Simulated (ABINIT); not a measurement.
# Beyond one shot: BiTeI (P3m1)

How far does self-consistency move the gap of BiTeI (P3m1)?

Method: LDA and many-body steps on it, plane waves, in ABINIT 10.8.3.

**Experimental background.**

- Gap 0.38 eV: experimental band gap quoted from earlier work; bulk crystal (quoted in “Infrared and Raman spectroscopy measurements of a transition in the crystal structure and a closing of the energy gap of BiTeI under pressure”, 2013, arxiv:1305.5485).

## 1. Starting point

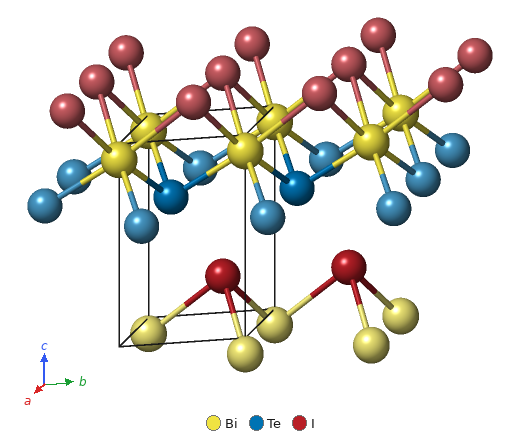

Start, viewed slightly off an axis; bismuth yellow, tellurium blue, iodine red. 1×2×1 cells are drawn. Some periodic images of atoms are drawn too.

 The runs that relaxed it are not among those shown. Spin-orbit coupling is left out unless a step names it.

## 2. Empty states on the mesh, 3×3×2 mesh, 250 bands

This step: ABINIT 10.8.3; DFT, LDA, plane waves, norm-conserving pseudopotentials.

The sums over transitions need many empty states on a uniform mesh; this step solves for them.

The input, run.abi:

```
acell 3*1.0 Angstrom
rprim 
  4.339000001720 -0.000000000399 0.000000000000
  -2.169500000514 3.757684228710 0.000000000000
  0.000000000000 0.000000000000 6.854000000000
ntypat 3
znucl 83 52 53
natom 3
typat 1 2 3
xred 
  -0.000000000000 -0.000000000000 0.921045105949
  0.666666666667 0.333333333333 0.674954292903
  0.333333333333 0.666666666667 0.223300591148
pp_dirpath "pseudos"
pseudos "Bi.upf, Te.upf, I.upf"
ecut 34
ngkpt 3 3 2
nshiftk 1
shiftk 0 0 0
kptopt 1
chksymbreak 0
iscf -2
irdden 1
istwfk *1
nband 250
nbdbuf 22
tolwfr 1e-09
nstep 60
prtvol 0
indata_prefix "in"
outdata_prefix "out"
tmpdata_prefix "tmp"
```

On the command line:

```sh
> OMP_NUM_THREADS=1 mpirun -n 8 abinit run.abi > log
```

Numbers of over 12 decimals in the logs are rounded to 6 here.

The log of the run:

```text
.Version 10.8.3 of ABINIT. v10.8.2 released Aug 2026.

 Symmetries : space group P3 m 1 (#156); Bravais hP (primitive hexag.)
[... echo of the input left out ...]
== DATASET  1 ==================================================================
-   mpi_nproc: 8, omp_nthreads: 1 (-1 if OMP is not activated)
-    --> not optimal distribution: autoparal keyword recommended in input file <--

--- !DatasetInfo
iteration_state: {dtset: 1, }
dimensions: {natom: 3, nkpt: 6, mband: 250, nsppol: 1, nspinor: 1, nspden: 1, mpw: 7173, }
cutoff_energies: {ecut:  34.0, pawecutdg:  -1.0, }
[...]
3.08520    3.10751    3.10751    3.11022    3.14785    3.15174    3.15174    3.17171
   3.17171    3.18245    3.18245    3.20000    3.20001    3.21761    3.23399    3.23422
   3.23561    3.25593
 prteigrs : prtvol=0 or 1, do not print more k-points.

== END DATASET(S) ==============================================================
================================================================================

 -outvars: echo values of variables after computation  --------
            nband         250
             nkpt           6
          spgroup         156
 [... the other variables as echoed above ...]

 Calculation completed.
```

Wall time 92 s (8 MPI ranks of Arm Neoverse V1, shared host); peak memory 0.86 GiB.

This step gave:

```
gap                                                           : 1.118 eV
k of the valence top                                          : 0, 0, 0.5
k of the conduction bottom                                    : 0, 0, 0.5
least direct gap                                              : 1.118 eV
k points computed                                             : 6
lowest point of the top converged band, above the valence top : 80.3049 eV
```

On this mesh the gap is 1.118 eV.

The density comes from a self-consistent run that is not shown.

## 3. Screening, 3×3×2 mesh, 228 bands, screening to 130.6 eV

The RPA dielectric matrix is built and inverted for each q.

This step: RPA screening on LDA, plane waves, norm-conserving pseudopotentials.

Changes to run.abi since step 2:

```diff
@@ -21,10 +21,11 @@
 chksymbreak 0
-iscf -2
-irdden 1
 istwfk *1
-nband 250
-nbdbuf 22
-tolwfr 1e-09
-nstep 60
-prtvol 0
+occopt 1
+irdwfk 1
+optdriver 3
+nband 228
+ecuteps 4.8
+inclvkb 2
+awtr 1
+symchi 1
 indata_prefix "in"
```

The log of the run:

```text
.Version 10.8.3 of ABINIT. v10.8.2 released Aug 2026.

 Symmetries : space group P3 m 1 (#156); Bravais hP (primitive hexag.)
[... echo of the input left out ...]
== DATASET  1 ==================================================================
-   mpi_nproc: 8, omp_nthreads: 1 (-1 if OMP is not activated)

--- !DatasetInfo
iteration_state: {dtset: 1, }
dimensions: {natom: 3, nkpt: 6, mband: 228, nsppol: 1, nspinor: 1, nspden: 1, mpw: 7173, }
cutoff_energies: {ecut:  34.0, pawecutdg:  -1.0, }
electrons: {nelect:   3.80000000E+01, charge:   0.00000000E+00, occopt:   1.00000000E+00, tsmear:   1.00000000E-02, }

 SCREENING: Calculation of the susceptibility and dielectric matrices

 Based on a program developped by R.W. Godby, V. Olevano, G. Onida, and L. Reining.
 Incorporated in ABINIT by V. Olevano, G.-M. Rignanese, and M. Torrent.
.Using double precision arithmetic ; gwpc =  8

[... cell and pseudopotentials left out ...]
--------------------------------------------------------------------------------

 ==== K-mesh for the wavefunctions ====
 Number of points in the irreducible wedge :     6
[... list of points left out ...]
 Together with  6 symmetry operations and time-reversal symmetry
 yields    18 points in the full Brillouin Zone.

 ==== Q-mesh for the screening function ====
 Number of points in the irreducible wedge :     6
[... list of points left out ...]
 Together with  6 symmetry operations and time-reversal symmetry
 yields    18 points in the full Brillouin Zone.

 setmesh: FFT mesh size selected  =    25x   25x   48
          total number of points  =        30000

 vcoul_init : cutoff-mode = AUXILIARY_FUNCTION
 q-points for optical limit:   1
     1)      0.000010    0.000020    0.000030

- screening: taking advantage of time-reversal symmetry
- Maximum band index for partially occupied states nbvw = 19
- Remaining bands to be divided among processors   nbcw = 209
- Number of bands treated by each node ~26

 Number of electrons calculated from density =   38.0000; Expected =   38.0000
 average of density, n =  0.050389
 r_s =    1.6795
 omega_plasma =   21.6532 [eV]

 calculating chi0 at frequencies [eV] :
  1    0.000000E+00    0.000000E+00
  2    0.000000E+00    2.165320E+01

--------------------------------------------------------------------------------
  q-point number  1        q = ( 0.000000, 0.000000, 0.000000) [r.l.u.]
--------------------------------------------------------------------------------
[... chi0 elements left out ...]
 For q-point:  0.000010 0.000020 0.000030
  dielectric constant =  15.6280
  dielectric constant without local fields =  18.9561

  Average fulfillment of the sum rule on Im[epsilon] for q-point    1 :    102.74  [%]
[... wings left out ...]
  q-point number  2        q = ( 0.333333, 0.000000, 0.000000) [r.l.u.]
--------------------------------------------------------------------------------
[... chi0 elements left out ...]
  Average fulfillment of the sum rule on Im[epsilon] for q-point    2 :    111.21  [%]

 [... 4 further q-points ...]
```

Run time: 37 s. Hardware: 8 MPI ranks; peak memory 2 GiB.

This step gave:

```
ε∞ with local fields, on this mesh, along the program's q direction : 15.63
the same without local fields                                       : 18.96
plasma frequency                                                    : 21.65 eV
plane waves in the screening matrix                                 : 379
```

Local fields lower ε∞ by 18 %. On a Γ-centred mesh this coarse the value itself is usually too large, while a short band sum pulls it down.

## 4. G0W0

The self-energy is evaluated for the states that the input lists, and the levels follow from it, in one-shot runs by the linearised quasiparticle equation.

This step: G0W0 on LDA, plane waves, norm-conserving pseudopotentials.

Changes to run.abi since step 3:

```diff
@@ -24,8 +24,17 @@
 irdwfk 1
-optdriver 3
+optdriver 4
 nband 228
+gwcalctyp 0
+ecutsigx 34
+symsigma 1
+nkptgw 2
+kptgw 
+  0.0000000000 0.0000000000 0.5000000000
+  0.0000000000 0.0000000000 0.0000000000
+bdgw 
+  17 22
+  17 22
 ecuteps 4.8
-inclvkb 2
-awtr 1
-symchi 1
+irdscr 1
+ppmodel 1
 indata_prefix "in"
```

The log of the run:

```text
.Version 10.8.3 of ABINIT. v10.8.2 released Aug 2026.

 Symmetries : space group P3 m 1 (#156); Bravais hP (primitive hexag.)
[... echo of the input left out ...]
== DATASET  1 ==================================================================
-   mpi_nproc: 8, omp_nthreads: 1 (-1 if OMP is not activated)

--- !DatasetInfo
iteration_state: {dtset: 1, }
dimensions: {natom: 3, nkpt: 6, mband: 228, nsppol: 1, nspinor: 1, nspden: 1, mpw: 7173, }
cutoff_energies: {ecut:  34.0, pawecutdg:  -1.0, }
electrons: {nelect:   3.80000000E+01, charge:   0.00000000E+00, occopt:   1.00000000E+00, tsmear:   1.00000000E-02, }

 SIGMA: Calculation of the GW corrections

 Based on a program developped by R.W. Godby, V. Olevano, G. Onida, and L. Reining.
 Incorporated in ABINIT by V. Olevano, G.-M. Rignanese, and M. Torrent.
.Using double precision arithmetic ; gwpc =  8

[... cell and pseudopotentials left out ...]
--------------------------------------------------------------------------------

 ==== K-mesh for the wavefunctions ====
 Number of points in the irreducible wedge :     6
[... list of points left out ...]
 Together with  6 symmetry operations and time-reversal symmetry
 yields    18 points in the full Brillouin Zone.

 ==== Q-mesh for screening function ====
 Number of points in the irreducible wedge :     6
[... list of points left out ...]
 Together with  6 symmetry operations and time-reversal symmetry
 yields    18 points in the full Brillouin Zone.

 vcoul_init : cutoff-mode = AUXILIARY_FUNCTION
 q-points for optical limit:   1
     1)      0.000010    0.000020    0.000030
 setmesh: FFT mesh size selected  =    40x   40x   72
          total number of points  =       115200

 Number of electrons calculated from density =   38.0000; Expected =   38.0000
 average of density, n =  0.050389
 r_s =    1.6795
 omega_plasma =   21.6532 [eV]

 === KS Band Gaps ===
  >>>> For spin  1
   Minimum direct gap =   1.1181 [eV], located at k-point      :   0.0000  0.0000  0.5000
   Fundamental gap    =   1.1181 [eV], Top of valence bands at :   0.0000  0.0000  0.5000
                                       Bottom of conduction at :   0.0000  0.0000  0.5000
 SIGMA fundamental parameters:
 PLASMON POLE MODEL  1
 number of plane-waves for SigmaX                 7173
 number of plane-waves for SigmaC and W            379
 number of plane-waves for wavefunctions          7173
 number of bands                                   228
 number of independent spin polarizations            1
 number of spinorial components                      1
 number of k-points in IBZ                           6
 number of q-points in IBZ                           6
 number of symmetry operations                       6
 number of k-points in BZ                           18
 number of q-points in BZ                           18
 number of frequencies for dSigma/dE                 9
 frequency step for dSigma/dE [eV]                0.25
 number of omega for Sigma on real axis              0
 max omega for Sigma on real axis  [eV]           0.00
 zcut for avoiding poles [eV]                     0.10

 EPSILON^-1 parameters (SCR file):
 dimension of the eps^-1 matrix on file            379
 dimension of the eps^-1 matrix used               379
 number of plane-waves for wavefunctions          7173
 number of bands                                   228
 number of q-points in IBZ                           6
 number of frequencies                               2
 number of real frequencies                          1
 number of imag frequencies                          1

 matrix elements of self-energy operator (all in [eV])

 Perturbative Calculation

--- !SelfEnergy_ee
iteration_state: {dtset: 1, }
kpoint     : [   0.000,    0.000,    0.500, ]
spin       : 1
KS_gap     :    1.118
QP_gap     :    1.576
Delta_QP_KS:    0.458
data: !SigmaeeData |
     Band     E0 <VxcDFT>   SigX SigC(E0)      Z dSigC/dE  Sig(E)    E-E0       E
       17   2.320 -11.982 -14.297   1.582   0.778  -0.285 -12.553  -0.571   1.749
       18   2.320 -11.982 -14.297   1.582   0.778  -0.285 -12.553  -0.571   1.749
       19   2.933 -12.013 -13.441   0.876   0.784  -0.276 -12.446  -0.433   2.500
       20   4.051 -10.935  -7.905  -2.999   0.794  -0.259 -10.910   0.025   4.076
       21   4.757 -11.357  -8.547  -2.865   0.790  -0.266 -11.401  -0.043   4.713
       22   4.757 -11.357  -8.547  -2.865   0.790  -0.266 -11.401  -0.043   4.713

--- !SelfEnergy_ee
iteration_state: {dtset: 1, }
kpoint     : [   0.000,    0.000,    0.000, ]
spin       : 1
KS_gap     :    2.321
QP_gap     :    2.951
Delta_QP_KS:    0.630
data: !SigmaeeData |
     Band     E0 <VxcDFT>   SigX SigC(E0)      Z dSigC/dE  Sig(E)    E-E0       E
[...]
20   4.503 -10.960  -7.843  -3.042   0.789  -0.267 -10.900   0.060   4.563
       21   5.048 -11.603  -8.733  -2.928   0.787  -0.270 -11.649  -0.046   5.002
       22   5.048 -11.603  -8.733  -2.928   0.787  -0.270 -11.649  -0.046   5.002

== END DATASET(S) ==============================================================
================================================================================

 -outvars: echo values of variables after computation  --------
           etotal      0.0000000000E+00
            nband         228
             nkpt           6
          spgroup         156
 [... the other variables as echoed above ...]

 Calculation completed.
```

Run time: 18 s. Hardware: 8 MPI ranks; peak memory 1.9 GiB; 2.4 min of CPU time.

This step gave:

```yaml
g0w0_gap_on_the_points_computed: 1.576 eV
starting_gap_on_the_mesh: 1.118 eV
k_of_the_valence_top: 0, 0, 0.5
k_of_the_conduction_bottom: 0, 0, 0.5
z_at_the_valence_top: 0.784
z_at_the_conduction_bottom: 0.794
least_direct_g0w0_gap_on_the_computed_points: 1.576 eV
```

The gap on the mesh goes from 1.12 eV to 1.58 eV, a correction of +0.46 eV.

## 5. evGW0, cycle 1

This step: evGW0 on LDA, plane waves, norm-conserving pseudopotentials.

Changes to run.abi since step 4:

```diff
@@ -26,12 +26,20 @@
 nband 228
-gwcalctyp 0
+gwcalctyp 10
 ecutsigx 34
 symsigma 1
-nkptgw 2
+nkptgw 6
 kptgw 
+  0.0000000000 0.0000000000 0.0000000000
+  0.3333333333 0.0000000000 0.0000000000
+  0.3333333333 0.3333333333 0.0000000000
   0.0000000000 0.0000000000 0.5000000000
-  0.0000000000 0.0000000000 0.0000000000
+  0.3333333333 0.0000000000 0.5000000000
+  0.3333333333 0.3333333333 0.5000000000
 bdgw 
-  17 22
-  17 22
+  11 23
+  11 23
+  11 23
+  11 23
+  11 23
+  11 23
 ecuteps 4.8
```

The log of the run:

```text
.Version 10.8.3 of ABINIT. v10.8.2 released Aug 2026.

 Symmetries : space group P3 m 1 (#156); Bravais hP (primitive hexag.)
[... echo of the input left out ...]
== DATASET  1 ==================================================================
-   mpi_nproc: 8, omp_nthreads: 1 (-1 if OMP is not activated)

--- !DatasetInfo
iteration_state: {dtset: 1, }
dimensions: {natom: 3, nkpt: 6, mband: 228, nsppol: 1, nspinor: 1, nspden: 1, mpw: 7173, }
cutoff_energies: {ecut:  34.0, pawecutdg:  -1.0, }
electrons: {nelect:   3.80000000E+01, charge:   0.00000000E+00, occopt:   1.00000000E+00, tsmear:   1.00000000E-02, }

 SIGMA: Calculation of the GW corrections

 Based on a program developped by R.W. Godby, V. Olevano, G. Onida, and L. Reining.
 Incorporated in ABINIT by V. Olevano, G.-M. Rignanese, and M. Torrent.
.Using double precision arithmetic ; gwpc =  8

[... cell and pseudopotentials left out ...]
--------------------------------------------------------------------------------

 ==== K-mesh for the wavefunctions ====
 Number of points in the irreducible wedge :     6
[... list of points left out ...]
 Together with  6 symmetry operations and time-reversal symmetry
 yields    18 points in the full Brillouin Zone.

 ==== Q-mesh for screening function ====
 Number of points in the irreducible wedge :     6
[... list of points left out ...]
 Together with  6 symmetry operations and time-reversal symmetry
 yields    18 points in the full Brillouin Zone.

 vcoul_init : cutoff-mode = AUXILIARY_FUNCTION
 q-points for optical limit:   1
     1)      0.000010    0.000020    0.000030
 setmesh: FFT mesh size selected  =    40x   40x   72
          total number of points  =       115200

 Number of electrons calculated from density =   38.0000; Expected =   38.0000
[...]
KS_gap     :    3.569
QP_gap     :    4.159
Delta_QP_KS:    0.591
data: !SigmaeeData |
     Band     E_DFT   <VxcDFT>   E(N-1)  <Hhartree>   SigX  SigC[E(N-1)]    Z     dSigC/dE  Sig[E(N)]  DeltaE  E(N)_pert E(N)_diago
[...]
--- !SelfEnergy_ee
iteration_state: {dtset: 1, }
kpoint     : [   0.333,    0.333,    0.500, ]
spin       : 1
KS_gap     :    2.393
QP_gap     :    2.941
Delta_QP_KS:    0.548
data: !SigmaeeData |
     Band     E_DFT   <VxcDFT>   E(N-1)  <Hhartree>   SigX  SigC[E(N-1)]    Z     dSigC/dE  Sig[E(N)]  DeltaE  E(N)_pert E(N)_diago
[...]
22     5.854   -11.122     5.854    16.977    -7.908    -3.228     0.790    -0.266   -11.133    -0.011     5.843     5.840
       23     9.574    -8.535     9.574    18.109    -3.991    -4.274     0.790    -0.266    -8.321     0.213     9.787     9.844

 New Fermi energy :        1.187525E-01 Ha ,    3.231421E+00 eV

 === QP Band Gaps ===
  >>>> For spin  1
   Minimum direct gap =   1.7022 [eV], located at k-point      :   0.0000  0.0000  0.5000
   Fundamental gap    =   1.7022 [eV], Top of valence bands at :   0.0000  0.0000  0.5000
                                       Bottom of conduction at :   0.0000  0.0000  0.5000

 writing QP data on file : out_QPS

 Convergence of QP corrections
 >>>>> For spin  1 <<<<<
.  kptgw no:  1; Maximum DeltaE = (     NaN     NaN) for band index:  7
.  kptgw no:  2; Maximum DeltaE = (  -0.570   0.000) for band index:  6
.  kptgw no:  3; Maximum DeltaE = (  -0.547   0.000) for band index:  5
.  kptgw no:  4; Maximum DeltaE = (  -0.617   0.000) for band index:  5
.  kptgw no:  5; Maximum DeltaE = (  -0.433   0.000) for band index:  6
.  kptgw no:  6; Maximum DeltaE = (  -0.537   0.000) for band index:  6

== END DATASET(S) ==============================================================
================================================================================

 -outvars: echo values of variables after computation  --------
           etotal      0.0000000000E+00
            nband         228
             nkpt           6
          spgroup         156
 [... the other variables as echoed above ...]

 Calculation completed.
```

Wall time 2.4 min (8 MPI ranks); peak memory 2.8 GiB.

Numbers from this step:

- quasiparticle gap on the mesh: 1.703 eV
- gap of the density functional on the mesh: 1.118 eV
- k of the valence top: 0, 0, 0.5
- k of the conduction bottom: 0, 0, 0.5
- Z at the valence top: 0.784
- Z at the conduction bottom: 0.794
- least direct quasiparticle gap on the computed points: 1.703 eV

Against G0W0 in ABINIT (3×3×2 mesh, 228 bands, screening to 130.6 eV, Godby-Needs plasmon pole), the gap moves by +0.127 eV. This first cycle still uses the starting levels; it takes the full correction, at all points of the mesh, and its linearised value is 1.576 eV.

## 6. evGW0, cycle 2

The corrected levels of the last cycle go back in.

Changes to run.abi since step 5:

```diff
@@ -47,2 +47,3 @@
 ppmodel 1
+irdqps 1
 indata_prefix "in"
```

The log of the run:

```text
.Version 10.8.3 of ABINIT. v10.8.2 released Aug 2026.

 Symmetries : space group P3 m 1 (#156); Bravais hP (primitive hexag.)
[... echo of the input left out ...]
== DATASET  1 ==================================================================
-   mpi_nproc: 8, omp_nthreads: 1 (-1 if OMP is not activated)

--- !DatasetInfo
iteration_state: {dtset: 1, }
dimensions: {natom: 3, nkpt: 6, mband: 228, nsppol: 1, nspinor: 1, nspden: 1, mpw: 7173, }
cutoff_energies: {ecut:  34.0, pawecutdg:  -1.0, }
[...]
.  kptgw no:  4; Maximum DeltaE = (   0.056   0.000) for band index:  1
.  kptgw no:  5; Maximum DeltaE = (   0.049  -0.000) for band index:  1
.  kptgw no:  6; Maximum DeltaE = (   0.057   0.001) for band index:  1

== END DATASET(S) ==============================================================
================================================================================

 -outvars: echo values of variables after computation  --------
           etotal      0.0000000000E+00
            nband         228
             nkpt           6
          spgroup         156
 [... the other variables as echoed above ...]

 Calculation completed.
```

It took 2.4 min on 8 MPI ranks; peak memory 2.8 GiB.

This step gave:

```yaml
quasiparticle_gap_on_the_mesh: 1.625 eV
gap_of_the_density_functional_on_the_mesh: 1.118 eV
k_of_the_valence_top: 0, 0, 0.5
k_of_the_conduction_bottom: 0, 0, 0.5
least_direct_quasiparticle_gap_on_the_computed_points: 1.625 eV
```

Against the cycle before, the gap moves by −0.078 eV.

(Continued in part 2 of 3.)

[Paths, hosts, dates, memory and timing lines, banners, echoed tables and standing remarks are left out of the program output.]

[Logs are printed without paths, hosts, clocks, repeated set-up lines and the standing remarks that a program may print on its own settings, such as how far it seeks lower states.]

[Runs of the session that timed out or met a known fault of the program may be left out.]

[Hosts, paths, dates, database ids (printed as entryN), source tags and the programs' standing remarks are cut or masked in the printed files.]

[G0W0 gaps are taken among the corrected bands and points alone; a level outside them can change the order at an edge.]

[Where the unnamed code stands beside ABINIT at settings called matched, ABINIT's density can come from a denser mesh and the files from another edition; pairs whose starting gaps differed by over 0.03 eV were left out, so agreement reads better than it is.]
